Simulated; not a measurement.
# Relaxation around Bi on the Na site in Na₃BrO

Bi on the Na site in Na₃BrO, a crystal with space group Pm3̄m: charge state +2, in a supercell of 60 atoms. The atoms were relaxed with PBEsol.

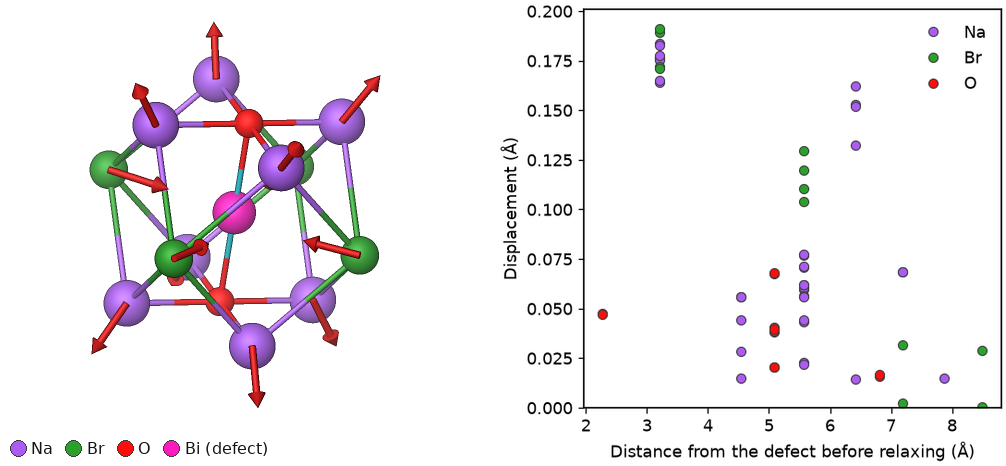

Left: the surroundings of the defect before relaxing, with arrows 8 times as long as the displacements. Right: how far each other atom moves.

The nearest neighbours of the Bi atom are two O. Their distance from it shrinks from 2.27 to 2.23 Å on average. The largest displacement of another atom is 0.19 Å; beyond 4.5 Å, half the shortest distance between a defect and its periodic image, no atom moves by more than 0.17 Å.

Measured cost: 1.8 min on 4 threads of Arm Neoverse V1, shared host (relaxation of atoms, PBEsol, Na35BiBr12O12, 60 atoms, charge +2, k-mesh 1×1×1, cutoff 420 eV).
